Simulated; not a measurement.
# HfZrP4: from a guess to a relaxed structure, part 2 of 3

The task: take a trial cell of HfZrP4 to zero force and stress.

DFT PBE, scalar-relativistic, plane waves, PAW. The steps go on from the part before.

## 3. Coarse relaxation

input.yaml reads:

```yaml
crystal:
  lattice:
    - [0.0, 3.93198191, 3.93198191]
    - [3.93198191, 0.0, 3.93198191]
    - [3.93198191, 3.93198191, 0.0]
  atoms:
    - { symbol: Zr, position: [0.75, 0.75, 0.75] }
    - { symbol: Hf, position: [0.0, 0.0, 0.0] }
    - { symbol: P, position: [0.8749097, 0.3750301, 0.3750301] }
    - { symbol: P, position: [0.3750301, 0.3750301, 0.3750301] }
    - { symbol: P, position: [0.3750301, 0.8749097, 0.3750301] }
    - { symbol: P, position: [0.3750301, 0.3750301, 0.8749097] }
basis:
  ecutwfc: 420
kpoints:
  mp_grid: { grid: [4, 4, 4] }
hamiltonian:
  xc: pbe
scf:
  occupations: { method: gaussian, width: 0.1 }
  lower_state_search: "off"
output:
  forces: true
  stress: true
  eigenvalues: true
relax:
  adjacent_minimum: "off"
  f_tol: 0.04
  max_steps: 70
  cell: { stress_tol: 0.4 }
```

Run with:

```bash
> dft run input.yaml --threads 1 --pin off --max-ram 2048MiB --backend cpu --events-out ev --progress --plain --runs-dir out
```

The program printed:

```text
Warning: RAYON_NUM_THREADS=1 ignored (pool sized by the plan → 1); use --threads N
Engine: dft, aarch64-unknown-linux-gnu
Pseudopotentials: kind: paw
Pseudopotential: Zr, paw, valence charge 12, recommended cutoff 420 eV (normal), Zr.paw
Pseudopotential: Hf, paw, valence charge 26, recommended cutoff 420 eV (normal), Hf.paw
Pseudopotential: P, paw, valence charge 5, recommended cutoff 420 eV (normal), P.paw
Functional definition: PBE
  parameter kappa = 0.804
  parameter beta = 0.06672455060314922
  exchange = pbe_x(kappa = kappa, mu = beta*pi^2/3)
  correlation = pbe_c(beta = beta)
Crystal: 6 atoms, lattice volume = 121.581 Å³
Basis set: ecut = 420 eV, 2421 PW (Γ), exchange–correlation on 80×80×80 points (8 copies of the dense FFT grid, shifted against one another)
Bands: 35, of which v1, the nominal top of the filled ones, is band 29 counted from 1 (28 counted from 0)
Symmetry: 24 space group operations
Space group: F-43m (ITA 216), of the structure as read, at distance tolerance 5.0e-5 Å
k-points: 8 of 64 (time reversal used)
Non-local potential: Zr, projectors of the file, l = 0: 3, l = 1: 2, l = 2: 2, l = 3: 2
Non-local potential: Hf, projectors of the file, l = 0: 3, l = 1: 2, l = 2: 2, l = 3: 3
Non-local potential: P, projectors of the file, l = 0: 2, l = 1: 2, l = 2: 2
PAW form: soft (Blöchl's): semilocal exchange-correlation on the pseudo side does not see the compensation charge
PAW one-centre angular grid: Zr, 590 points (default); XC on 64 Gauss nodes
PAW one-centre angular grid: Hf, 590 points (default); XC on 64 Gauss nodes
PAW one-centre angular grid: P, 110 points (default); XC on 64 Gauss nodes
Initial density: superposition of atomic densities (neutral atoms: chi_scale 0, normalization atom), corrected by the library's trained network
Initial wavefunctions: pseudopotential atomic-orbital guess
Functional: x = pbe(κ = 0.804, μ = 0.2195149727645171), c = pbe(β = 0.06672455060314922)
SCF iter   1: F=—  HF=-22926.347866 eV  |F-HF|=—  |Δ(HF+E_count)|=         —  Δρ=6.34e-3  dr2=1.62e-1  ethr=1.77e-3  ⟨swp⟩=6.8  Hψ=1105  notcnv=0
preconditioner: auto → Resta (q_TF=auto, 2.412 Å⁻¹)  ε∞=7.0  [insulator: Δε(μ)=0.164 eV  Ē_g=8.941 eV  σ=0.100 eV  W_gap=0.69  n_scr=26 (ndim 8)  ℏωp=21.8 eV  f_vac=0.000  D(μ)=3.65/eV (n_scr^D=26)  ε∞_Penn≈7.0]
SCF iter   2: F=—  HF=-22926.325924 eV  |F-HF|=—  |Δ(HF+E_count)|=   2.19e-2  Δρ=2.20e-3  dr2=5.71e-3  ethr=2.79e-4  ⟨swp⟩=2.1  Hψ=386  notcnv=0  defer=1
SCF iter   3: F=—  HF=-22926.325592 eV  |F-HF|=—  |Δ(HF+E_count)|=   3.31e-4  Δρ=1.18e-3  dr2=1.34e-3  ethr=9.84e-6  ⟨swp⟩=3.0  Hψ=493  notcnv=0  defer=1
SCF iter   4: F=—  HF=-22926.325685 eV  |F-HF|=—  |Δ(HF+E_count)|=   9.30e-5  Δρ=4.29e-4  dr2=2.04e-4  ethr=2.31e-6  ⟨swp⟩=2.1  Hψ=325  notcnv=0  defer=1
SCF iter   5: F=—  HF=-22926.325711 eV  |F-HF|=—  |Δ(HF+E_count)|=   2.52e-5  Δρ=1.07e-4  dr2=2.28e-5  ethr=3.52e-7  ⟨swp⟩=2.6  Hψ=463  notcnv=0  defer=1
SCF iter   6: F=—  HF=-22926.325697 eV  |F-HF|=—  |Δ(HF+E_count)|=   1.35e-5  Δρ=4.67e-5  dr2=2.15e-6  ethr=3.92e-8  ⟨swp⟩=2.0  Hψ=516  notcnv=0  defer=1
SCF iter   7: F=—  HF=-22926.325697 eV  |F-HF|=—  |Δ(HF+E_count)|=   1.14e-7  Δρ=1.09e-5  dr2=1.42e-7  ethr=3.70e-9  ⟨swp⟩=2.1  Hψ=459  notcnv=0  defer=1
SCF iter   8: F=-22926.325697 eV  HF=-22926.325697 eV  |F-HF|=1.02e-9  |Δ(HF+E_count)|=   2.20e-8  Δρ=1.43e-6  dr2=2.01e-9  ethr=1.72e-10  ⟨swp⟩=10.1  Hψ=1210  notcnv=0
SCF 1 converged in 8 iterations: F = -22926.325697 eV  dr2 = 2.01e-9
relax step   1: F+E_penalty+E_count = -22926.32569706 eV  Δ(F+E_penalty+E_count) = +0.000e0 eV  max|allowed force component| = 1.381e-2 eV/Å  Δτ_max = 0.0000 Å  P = -15.752 GPa  Ω = 121.581 Å³  (8 SCF iters, dr2 threshold 1.00e-7 eV, accepted)
Crystal: 6 atoms, lattice volume = 104.652 Å³
Basis set: ecut = 420 eV, 2085 PW (Γ), exchange–correlation on 80×80×80 points (8 copies of the dense FFT grid, shifted against one another)
Initial density: handed on by an earlier stage of this run
Initial wavefunctions: those handed on with the density
iter 1 solved again at ethr=7.32e-4 eV; its pass at ethr=3.10e-3 eV (dr2=4.24e-1 eV) is discarded
SCF iter   1: F=—  HF=-22927.692463 eV  |F-HF|=—  |Δ(HF+E_count)|=         —  Δρ=1.05e-2  dr2=4.20e-1  ethr=7.32e-4  ⟨swp⟩=1.0  Hψ=1587  notcnv=0
preconditioner: auto → Kerker (q_TF=auto, 2.473 Å⁻¹)  [metal: Δε(μ)=0.089 eV  Ē_g=9.308 eV  σ=0.100 eV  W_gap=0.40  n_scr=26 (ndim 8)  ℏωp=23.5 eV  f_vac=0.000  D(μ)=6.11/eV (n_scr^D=58)]
SCF iter   2: F=—  HF=-22927.626259 eV  |F-HF|=—  |Δ(HF+E_count)|=   6.62e-2  Δρ=3.89e-3  dr2=5.26e-2  ethr=7.24e-4  ⟨swp⟩=2.1  Hψ=372  notcnv=0
preconditioner: auto → Resta (q_TF=auto, 2.473 Å⁻¹)  ε∞=7.4  [insulator: Δε(μ)=0.154 eV  Ē_g=9.273 eV  σ=0.100 eV  W_gap=0.65  n_scr=26 (ndim 8)  ℏωp=23.5 eV  f_vac=0.000  D(μ)=4.38/eV (n_scr^D=26)  ε∞_Penn≈7.4]
SCF iter   3: F=—  HF=-22927.615245 eV  |F-HF|=—  |Δ(HF+E_count)|=   1.10e-2  Δρ=1.06e-3  dr2=1.95e-3  ethr=9.07e-5  ⟨swp⟩=2.0  Hψ=433  notcnv=0
SCF iter   4: F=—  HF=-22927.614078 eV  |F-HF|=—  |Δ(HF+E_count)|=   1.17e-3  Δρ=6.62e-4  dr2=5.49e-4  ethr=3.36e-6  ⟨swp⟩=2.0  Hψ=535  notcnv=0
SCF iter   5: F=—  HF=-22927.613962 eV  |F-HF|=—  |Δ(HF+E_count)|=   1.17e-4  Δρ=2.49e-4  dr2=8.49e-5  ethr=9.47e-7  ⟨swp⟩=2.0  Hψ=442  notcnv=0
SCF iter   6: F=—  HF=-22927.613948 eV  |F-HF|=—  |Δ(HF+E_count)|=   1.33e-5  Δρ=7.53e-5  dr2=3.47e-6  ethr=1.46e-7  ⟨swp⟩=2.8  Hψ=506  notcnv=0
SCF iter   7: F=-22927.613948 eV  HF=-22927.613948 eV  |F-HF|=5.35e-8  |Δ(HF+E_count)|=   2.25e-8  Δρ=1.48e-5  dr2=2.38e-7  ethr=1.03e-9  ⟨swp⟩=7.6  Hψ=1300  notcnv=0
SCF 2 converged in 7 iterations: F = -22927.613948 eV  dr2 = 2.38e-7
relax step   2: F+E_penalty+E_count = -22927.61394839 eV  Δ(F+E_penalty+E_count) = -1.288e0 eV  max|allowed force component| = 1.319e-2 eV/Å  Δτ_max = 0.0012 Å  P = -7.426 GPa  Ω = 104.652 Å³  energy of the carried Pulay correction = +2.494e-3 eV  (7 SCF iters, dr2 threshold 6.00e-7 eV, accepted)
Crystal: 6 atoms, lattice volume = 93.132 Å³
Basis set: ecut = 420 eV, 1837 PW (Γ), exchange–correlation on 80×80×80 points (8 copies of the dense FFT grid, shifted against one another)
iter 1 solved again at ethr=2.80e-4 eV; its pass at ethr=3.10e-3 eV (dr2=1.62e-1 eV) is discarded
SCF iter   1: F=—  HF=-22927.823033 eV  |F-HF|=—  |Δ(HF+E_count)|=         —  Δρ=7.38e-3  dr2=1.60e-1  ethr=2.80e-4  ⟨swp⟩=1.0  Hψ=1484  notcnv=0
preconditioner: auto → Resta (q_TF=auto, 2.521 Å⁻¹)  ε∞=7.7  [insulator: Δε(μ)=0.108 eV  Ē_g=9.628 eV  σ=0.100 eV  W_gap=0.53  n_scr=26 (ndim 8)  ℏωp=24.9 eV  f_vac=0.000  D(μ)=7.19/eV (n_scr^D=64)  ε∞_Penn≈7.7]
SCF iter   2: F=—  HF=-22927.792184 eV  |F-HF|=—  |Δ(HF+E_count)|=   3.08e-2  Δρ=2.19e-3  dr2=6.83e-3  ethr=2.76e-4  ⟨swp⟩=2.0  Hψ=342  notcnv=0
SCF iter   3: F=—  HF=-22927.790029 eV  |F-HF|=—  |Δ(HF+E_count)|=   2.16e-3  Δρ=7.95e-4  dr2=5.50e-4  ethr=1.18e-5  ⟨swp⟩=2.0  Hψ=432  notcnv=0
SCF iter   4: F=—  HF=-22927.789791 eV  |F-HF|=—  |Δ(HF+E_count)|=   2.38e-4  Δρ=4.79e-4  dr2=1.62e-4  ethr=9.48e-7  ⟨swp⟩=2.0  Hψ=511  notcnv=0
SCF iter   5: F=—  HF=-22927.789740 eV  |F-HF|=—  |Δ(HF+E_count)|=   5.01e-5  Δρ=1.56e-4  dr2=2.03e-5  ethr=2.78e-7  ⟨swp⟩=2.0  Hψ=433  notcnv=0
SCF iter   6: F=—  HF=-22927.789736 eV  |F-HF|=—  |Δ(HF+E_count)|=   4.18e-6  Δρ=3.86e-5  dr2=1.17e-6  ethr=3.50e-8  ⟨swp⟩=2.1  Hψ=434  notcnv=0
SCF iter   7: F=-22927.789736 eV  HF=-22927.789736 eV  |F-HF|=2.92e-8  |Δ(HF+E_count)|=   4.54e-8  Δρ=4.85e-6  dr2=2.00e-8  ethr=1.03e-9  ⟨swp⟩=6.0  Hψ=1259  notcnv=0
SCF 3 converged in 7 iterations: F = -22927.789736 eV  dr2 = 2.00e-8
relax step   3: F+E_penalty+E_count = -22927.78973622 eV  Δ(F+E_penalty+E_count) = -1.758e-1 eV  max|allowed force component| = 6.172e-3 eV/Å  Δτ_max = 0.0021 Å  P = +3.619 GPa  Ω = 93.132 Å³  energy of the carried Pulay correction = +4.417e-3 eV  (7 SCF iters, dr2 threshold 6.00e-7 eV, accepted)
Crystal: 6 atoms, lattice volume = 96.617 Å³
Basis set: ecut = 420 eV, 1917 PW (Γ), exchange–correlation on 80×80×80 points (8 copies of the dense FFT grid, shifted against one another)
iter 1 solved again at ethr=2.93e-5 eV; its pass at ethr=3.10e-3 eV (dr2=1.70e-2 eV) is discarded
SCF iter   1: F=—  HF=-22927.826300 eV  |F-HF|=—  |Δ(HF+E_count)|=         —  Δρ=2.35e-3  dr2=1.66e-2  ethr=2.93e-5  ⟨swp⟩=1.5  Hψ=1483  notcnv=0
preconditioner: auto → Resta (q_TF=auto, 2.506 Å⁻¹)  ε∞=7.6  [insulator: Δε(μ)=0.157 eV  Ē_g=9.524 eV  σ=0.100 eV  W_gap=0.54  n_scr=26 (ndim 8)  ℏωp=24.5 eV  f_vac=0.000  D(μ)=5.19/eV (n_scr^D=58)  ε∞_Penn≈7.6]
SCF iter   2: F=—  HF=-22927.823041 eV  |F-HF|=—  |Δ(HF+E_count)|=   3.26e-3  Δρ=7.27e-4  dr2=7.57e-4  ethr=2.87e-5  ⟨swp⟩=2.0  Hψ=343  notcnv=0
SCF iter   3: F=—  HF=-22927.822807 eV  |F-HF|=—  |Δ(HF+E_count)|=   2.34e-4  Δρ=2.64e-4  dr2=5.84e-5  ethr=1.30e-6  ⟨swp⟩=2.0  Hψ=433  notcnv=0
SCF iter   4: F=—  HF=-22927.822775 eV  |F-HF|=—  |Δ(HF+E_count)|=   3.10e-5  Δρ=1.62e-4  dr2=2.01e-5  ethr=1.01e-7  ⟨swp⟩=2.0  Hψ=510  notcnv=0
SCF iter   5: F=—  HF=-22927.822770 eV  |F-HF|=—  |Δ(HF+E_count)|=   5.72e-6  Δρ=5.45e-5  dr2=3.19e-6  ethr=3.46e-8  ⟨swp⟩=2.0  Hψ=434  notcnv=0
SCF iter   6: F=-22927.822769 eV  HF=-22927.822769 eV  |F-HF|=3.69e-8  |Δ(HF+E_count)|=   5.34e-7  Δρ=1.40e-5  dr2=1.68e-7  ethr=1.03e-9  ⟨swp⟩=6.5  Hψ=1275  notcnv=0
SCF 4 converged in 6 iterations: F = -22927.822769 eV  dr2 = 1.68e-7
relax step   4: F+E_penalty+E_count = -22927.82276920 eV  Δ(F+E_penalty+E_count) = -3.303e-2 eV  max|allowed force component| = 1.503e-3 eV/Å  Δτ_max = 0.0006 Å  P = -0.403 GPa  Ω = 96.617 Å³  energy of the carried Pulay correction = +3.814e-3 eV  (6 SCF iters, dr2 threshold 6.00e-7 eV, accepted)
Crystal: 6 atoms, lattice volume = 96.256 Å³
Basis set: ecut = 420 eV, 1893 PW (Γ), exchange–correlation on 80×80×80 points (8 copies of the dense FFT grid, shifted against one another)
iter 1 solved again at ethr=3.35e-7 eV; its pass at ethr=3.10e-3 eV (dr2=1.94e-4 eV) is discarded
SCF iter   1: F=—  HF=-22927.823345 eV  |F-HF|=—  |Δ(HF+E_count)|=         —  Δρ=2.40e-4  dr2=1.78e-4  ethr=3.35e-7  ⟨swp⟩=2.0  Hψ=1442  notcnv=0
preconditioner: auto → Resta (q_TF=auto, 2.507 Å⁻¹)  ε∞=7.6  [insulator: Δε(μ)=0.138 eV  Ē_g=9.535 eV  σ=0.100 eV  W_gap=0.52  n_scr=26 (ndim 8)  ℏωp=24.5 eV  f_vac=0.000  D(μ)=5.52/eV (n_scr^D=58)  ε∞_Penn≈7.6]
SCF iter   2: F=—  HF=-22927.823311 eV  |F-HF|=—  |Δ(HF+E_count)|=   3.38e-5  Δρ=7.12e-5  dr2=7.57e-6  ethr=3.07e-7  ⟨swp⟩=2.0  Hψ=343  notcnv=0
SCF iter   3: F=—  HF=-22927.823309 eV  |F-HF|=—  |Δ(HF+E_count)|=   2.50e-6  Δρ=2.46e-5  dr2=5.50e-7  ethr=7.00e-10  ⟨swp⟩=7.5  Hψ=1345  notcnv=0
SCF iter   4: F=-22927.823308 eV  HF=-22927.823308 eV  |F-HF|=1.26e-7  |Δ(HF+E_count)|=   2.76e-7  Δρ=1.54e-5  dr2=1.73e-7  ethr=7.00e-10  ⟨swp⟩=4.0  Hψ=964  notcnv=0
SCF 5 converged in 4 iterations: F = -22927.823308 eV  dr2 = 1.73e-7
relax step   5: F+E_penalty+E_count = -22927.82330828 eV  Δ(F+E_penalty+E_count) = -5.391e-4 eV  max|allowed force component| = 4.314e-4 eV/Å  Δτ_max = 0.0001 Å  P = -0.020 GPa  Ω = 96.256 Å³  energy of the carried Pulay correction = +3.875e-3 eV  (4 SCF iters, dr2 threshold 4.06e-7 eV, accepted)
Basis set: ecut = 420 eV, 1893 PW (Γ), exchange–correlation on 72×72×72 points (8 copies of the dense FFT grid, shifted against one another)
Initial wavefunctions: pseudopotential atomic-orbital guess (no wavefunctions were taken with the density)
iter 1 solved again at ethr=1.50e-7 eV; its pass at ethr=3.10e-3 eV (dr2=8.69e-5 eV) is discarded
SCF iter   1: F=—  HF=-22927.821318 eV  |F-HF|=—  |Δ(HF+E_count)|=         —  Δρ=1.11e-4  dr2=1.52e-6  ethr=1.50e-7  ⟨swp⟩=3.2  Hψ=1870  notcnv=0
preconditioner: auto → Resta (q_TF=auto, 2.507 Å⁻¹)  ε∞=7.6  [insulator: Δε(μ)=0.141 eV  Ē_g=9.535 eV  σ=0.100 eV  W_gap=0.53  n_scr=26 (ndim 8)  ℏωp=24.5 eV  f_vac=0.000  D(μ)=5.49/eV (n_scr^D=58)  ε∞_Penn≈7.6]
SCF iter   2: F=—  HF=-22927.821326 eV  |F-HF|=—  |Δ(HF+E_count)|=   8.17e-6  Δρ=8.56e-5  dr2=4.13e-6  ethr=2.62e-9  ⟨swp⟩=2.4  Hψ=521  notcnv=0
SCF iter   3: F=—  HF=-22927.821326 eV  |F-HF|=—  |Δ(HF+E_count)|=   1.21e-7  Δρ=4.25e-5  dr2=4.65e-7  ethr=2.62e-9  ⟨swp⟩=2.0  Hψ=512  notcnv=0
SCF iter   4: F=—  HF=-22927.821326 eV  |F-HF|=—  |Δ(HF+E_count)|=   2.90e-7  Δρ=1.59e-5  dr2=8.23e-8  ethr=8.02e-10  ⟨swp⟩=2.0  Hψ=431  notcnv=0
SCF iter   5: F=—  HF=-22927.821326 eV  |F-HF|=—  |Δ(HF+E_count)|=   4.42e-8  Δρ=3.44e-6  dr2=3.86e-9  ethr=1.42e-10  ⟨swp⟩=2.0  Hψ=510  notcnv=0
SCF iter   6: F=-22927.821326 eV  HF=-22927.821326 eV  |F-HF|=6.55e-11  |Δ(HF+E_count)|=   3.49e-9  Δρ=9.46e-7  dr2=3.23e-10  ethr=6.62e-12  ⟨swp⟩=4.6  Hψ=932  notcnv=0
SCF 6 converged in 6 iterations: F = -22927.821326 eV  dr2 = 3.23e-10
relax step   6: F+E_penalty+E_count = -22927.82132650 eV  Δ(F+E_penalty+E_count) = +1.982e-3 eV  max|allowed force component| = 4.351e-4 eV/Å  Δτ_max = 0.0000 Å  P = -0.034 GPa  Ω = 96.256 Å³  stress off target by 3.43e-2 GPa  SCF on the basis re-selected at this cell (its energy is not comparable with the rows above)  (6 SCF iters)
basis re-selected at this cell: Δ(F+E_penalty+E_count) = +1.982e-3 eV, ΔP = -0.015 GPa vs the last step (what re-selecting the basis moved, of the pressure what is left beyond the Pulay correction that the steps carried, after the strain that the cell walked since its last selection, with what the two solves' SCF thresholds leave and, on support functions, any second-order correction that the steps lacked; it is no measure of the basis error at this ecutwfc). The dense FFT grid was sized anew with the basis: this SCF ran on 36×36×36 points, the steps before it on 40×40×40, so part of this shift can come from that change (see relax.cell in the input reference). This SCF's stress stands 3.43e-2 GPa from its target on what of the cell is left free (relax.cell.stress_tol is 4.00e-1 GPa) and its largest allowed force component is 4.35e-4 eV/Å (relax.f_tol is 4.00e-2 eV/Å): within both
SCF converged after 6 iterations
Free energy (F): -22927.821326 eV
Harris-Foulkes:  -22927.821326 eV  (|F-HF|=6.55e-11)
Internal energy: -22927.793888 eV  (E = F + TS)
E sigma→0 (E₀):  -22927.807607 eV
Entropy (-TS):   -0.027439 eV (-4.573 meV/atom)
Fermi energy:    15.325357 eV
--- Per-component energies (eV) ---
  E_band       = -18.129618
  E_kinetic    = 1042.833067
  E_local      = -7308.277085  (includes V_loc(G=0)·N_el)
  E_nonlocal   = -1030.663830
  E_hartree    = 3334.071516
  E_xc         = -710.844379
  E_vxc        = -705.047304  (∫ρ·V_xc dr)
  E_paw        = -12157.511411  (= ΣΔE_a)
  E_vpaw       = 1314.883119  (= ΣTr[D̂ρ^β])
  E_aug_tail   = 0.000037  (compensation charges beyond the density's cutoff)
  E_ewald      = -6097.401803
  E_smearing   = -0.027439  (= −TS)
  E_closure    = 0.000000  (closes the sum)
  Σ components = -22927.821326   (vs F -22927.821326, Δ=0.00e0)
--- Forces (eV/Å), atoms counted from 1 ---
  atom   1  Zr     0.00000000    -0.00000000     0.00000000
  atom   2  Hf    -0.00000000     0.00000000    -0.00000000
  atom   3  P      0.00043512    -0.00043512    -0.00043512
  atom   4  P      0.00043512     0.00043512     0.00043512
  atom   5  P     -0.00043512     0.00043512    -0.00043512
  atom   6  P     -0.00043512    -0.00043512     0.00043512
  max |Σ_I F_I| component: 4.89e-17 eV/Å
--- Stress (GPa, compression-positive) ---
       -0.034276       0.000000       0.000000
        0.000000      -0.034276      -0.000000
        0.000000      -0.000000      -0.034276
  P = ⅓ Tr σ = -0.0343 GPa (-0.343 kbar)
--- Band table (eV; the first three rows and the last of 8) ---
  k-point 0: bands = ["-47.1080", "-33.7037", "-15.7852", "-15.7852", "-15.7852", "-11.7880", "-11.7880", "-11.7880", "-0.3188", "2.8969", "2.8969", "2.8969", "2.9167", "2.9167", "2.9167", "2.9303", "6.1243", "6.1243", "6.1243", "6.5012", "8.9504", "8.9504", "8.9504", "9.8162", "9.8162", "13.5369", "15.7819", "15.7819", "15.7819", "18.0403", "18.0403", "18.2506", "18.2506", "18.2506", "18.8501"]
  k-point 1: bands = ["-47.1079", "-33.7037", "-15.7875", "-15.7864", "-15.7864", "-11.7948", "-11.7871", "-11.7871", "0.1113", "2.8884", "2.8992", "2.8992", "2.9150", "2.9150", "2.9168", "2.9305", "3.9710", "5.7973", "5.7973", "7.6582", "9.3675", "9.3675", "10.1139", "10.6451", "10.6451", "14.5408", "15.0210", "15.0210", "15.1842", "16.3755", "16.3755", "17.0611", "17.8961", "17.8961", "18.5794"]
  k-point 2: bands = ["-47.1079", "-33.7037", "-15.7900", "-15.7877", "-15.7877", "-11.8012", "-11.7861", "-11.7861", "0.8287", "2.5411", "2.9019", "2.9019", "2.9129", "2.9129", "2.9169", "2.9199", "2.9522", "5.5506", "5.5506", "7.5910", "9.7170", "9.7170", "12.3205", "12.3205", "13.0721", "13.0721", "13.2374", "13.5581", "13.9414", "16.2550", "16.2550", "16.7438", "17.2167", "17.2167", "17.9730"]
  k-point 7: bands = ["-47.1079", "-33.7037", "-15.7937", "-15.7913", "-15.7835", "-11.8002", "-11.7909", "-11.7850", "1.6913", "1.7250", "2.9014", "2.9024", "2.9048", "2.9117", "2.9119", "2.9145", "2.9298", "5.0719", "5.1095", "9.7936", "9.8508", "9.9062", "10.1029", "12.7103", "12.7768", "13.2820", "13.3450", "14.7147", "14.8002", "15.8142", "16.0624", "16.4775", "16.5612", "16.6643", "16.7515"]
--- Relaxed structure (5 steps of the walk, 5 accepted, 1 SCFs on fresh bases) ---
  F+E_penalty+E_count = -22927.82132650 eV   max|allowed force component| = 4.351e-4 eV/Å   (the final SCF, on the basis selected at the relaxed cell)
  cell:  # Å, volume = 96.2559 Å³
    - [-7.643058049343379e-34, 3.637466939657659, 3.637466939657659]
    - [3.637466939657659, -5.095372032895571e-35, 3.637466939657659]
    - [3.637466939657659, 3.637466939657659, -3.5667604230269135e-33]
  atoms:
    - { symbol: Zr, position: [0.7499999999999999, 0.7499999999999999, 0.7499999999999999] }
    - { symbol: Hf, position: [-6.893483981501231e-21, -3.6765247901339416e-20, 3.159513491521332e-20] }
    - { symbol: P, position: [0.8743014380783001, 0.3752328539738998, 0.3752328539738998] }
    - { symbol: P, position: [0.3752328539738998, 0.3752328539738998, 0.3752328539738998] }
    - { symbol: P, position: [0.3752328539738998, 0.8743014380783001, 0.3752328539738998] }
    - { symbol: P, position: [0.3752328539738998, 0.3752328539738998, 0.8743014380783001] }
```

Run time: 23 s. Hardware: 1 thread of Arm Neoverse V1, shared host; peak memory 0.38 GiB.

Step by step:

| step | E - E(step 1) (eV/cell) | largest force component (eV/Å) | pressure (GPa) | volume (Å³) |
| --- | --- | --- | --- | --- |
| 1 | 0.0000 | 0.0138 | -15.75 | 121.58 |
| 2 | -1.2883 | 0.0132 | -7.43 | 104.65 |
| 3 | -1.4640 | 0.0062 | 3.62 | 93.13 |
| 4 | -1.4971 | 0.0015 | -0.40 | 96.62 |
| 5 | -1.4976 | 0.0004 | -0.02 | 96.26 |
| 6 | -1.4956 | 0.0004 | -0.03 | 96.26 |

Step 1 is the start. Step 6 repeats the geometry before it on a plane-wave basis chosen anew for that cell, so its energy need not be comparable with the rows above.

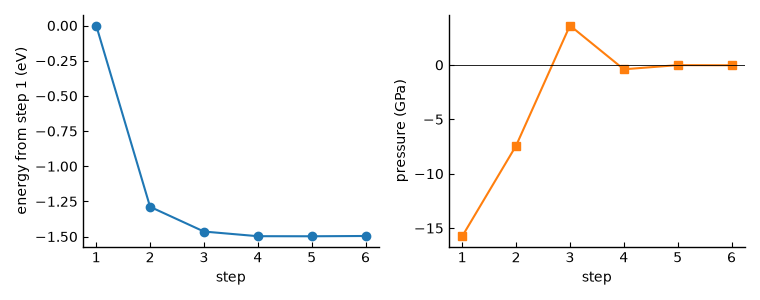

Energy and pressure along the relaxation.

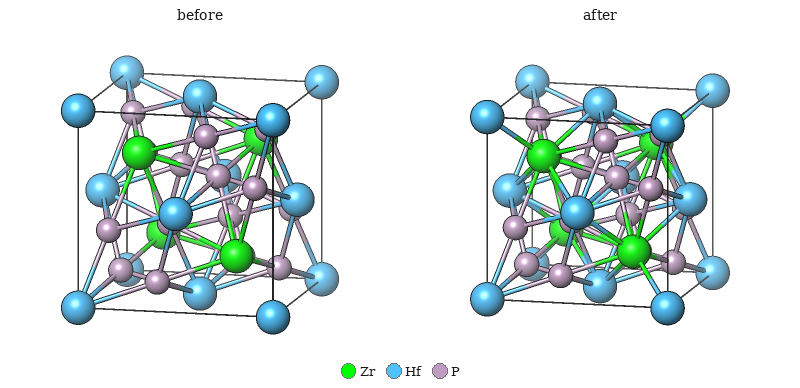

Before and after, at one scale.

Lengths and angles in the start's conventional setting:

|  | before | after | change |
| --- | --- | --- | --- |
| a (Å) | 7.864 | 7.275 | -7.5 % |
| b (Å) | 7.864 | 7.275 | -7.5 % |
| c (Å) | 7.864 | 7.275 | -7.5 % |
| volume (Å³/atom) | 20.26 | 16.04 | -20.8 % |
| shortest distance (Å) | 2.780 | 2.567 | -7.6 % |
| space group (0.01 Å) | F-43m | F-43m | same |

The run keeps the 24 symmetry operations of the start, so it could not have lowered the symmetry.

(Part 2 of 3 ends here.)
